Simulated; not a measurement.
Zn2CdO3

The calculation's input:

```
crystal:
  lattice:
    - [-1.6815856302, 1.6815856302, 7.2598487634]
    - [1.6815856302, -1.6815856302, 7.2598487634]
    - [1.6815856302, 1.6815856302, -7.2598487634]
  atoms:
    - { symbol: Zn, position: [0.8257080769, 0.8257080769, 0.0] }
    - { symbol: Zn, position: [0.1742919231, 0.1742919231, 0.0] }
    - { symbol: Cd, position: [0.5, 0.5, 0.0] }
    - { symbol: O, position: [0.4012630014, 0.9012630014, 0.5] }
    - { symbol: O, position: [0.0987369986, 0.5987369986, 0.5] }
    - { symbol: O, position: [0.75, 0.25, 0.5] }
basis:
  ecutwfc: 420
kpoints:
  mp_grid: { grid: [14, 14, 14] }
hamiltonian:
  xc: pbe
scf:
  occupations: { method: gaussian, width: 0.01 }
output:
  forces: true
  stress: true
  eigenvalues: true
  write_density: true
  write_potential: true
  elf: true
  volumetric_format: npy
relax:
  adjacent_minimum: "off"
  f_tol: 0.001
  max_steps: 60
  cell: { stress_tol: 0.01 }
```

Launched as:

```sh
dft run input.yaml --threads 1 --pin off --max-ram 2560MiB --backend cpu --events-out ev --progress --plain --runs-dir out
```

Below, planes, directions and counts refer to the conventional cell (a = 3.36 Å, b = 3.36 Å, c = 14.53 Å, α = 90.00°, β = 90.00°, γ = 90.00°).

Space group I-4m2; a structure generated by program, which may or may not match a known phase.

Method: DFT PBE, scalar-relativistic, plane waves, PAW.

The density is the valence pseudo-density of a PAW calculation; it isn't the true density close to the nuclei.

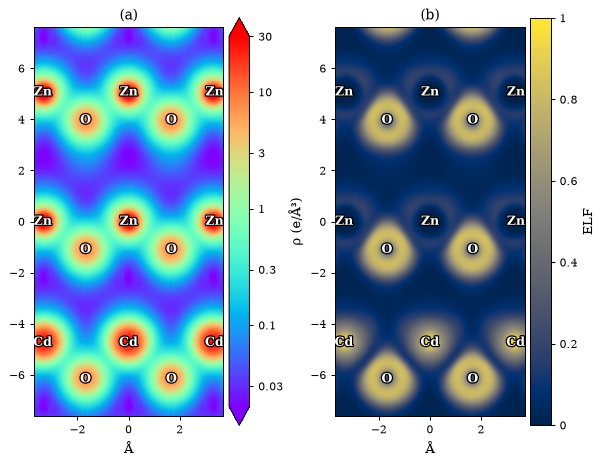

Figure 1. (a) valence pseudo-density; (b) electron localisation function on the (010) plane of the conventional cell.

What does the map show?

- The section cuts through Zn, Cd and O sites.
- Zn–O (2.01 Å): ρ at the midpoint is about 0.55 e/Å³; the ELF peaks at about 0.85 in the valence shell of O, 0.6 Å from its nucleus, and is about 0.25 at the midpoint (no shared electron pair shows on this line).
- Cd–O (2.21 Å): the density is about 0.49 e/Å³ at the midpoint; the ELF peaks at about 0.85 in the valence shell of O, 0.6 Å from its nucleus, and drops to about 0.10 between the two atoms: no shared electron pair shows on this line.
- Between the atoms the lowest density in this plane is 0.01 e/Å³.
- The features right at Cd lie inside the PAW spheres, where the map follows smoothed inner orbitals and isn't to be read closely.

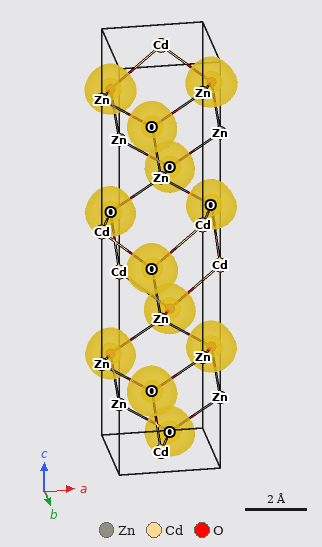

Figure 2. Isosurface of the ELF at 0.7 (yellow), seen at an oblique angle. Core shells and regions of very low density are left out. Sticks mark near contacts.

Identify the bonds, lone pairs and shells in this picture.

The surface consists of six regions wrapped around O (the valence shell of each), counted in one cell of 12 atoms. Regions shared between cells count once.

Time and hardware: a run of the PBE cell relaxation behind this (6 atoms in its input) took 5.4 min of wall time on one thread of Arm Neoverse V2, with a peak memory of 0.78 GiB. The host was shared with other jobs. The program was a development build.
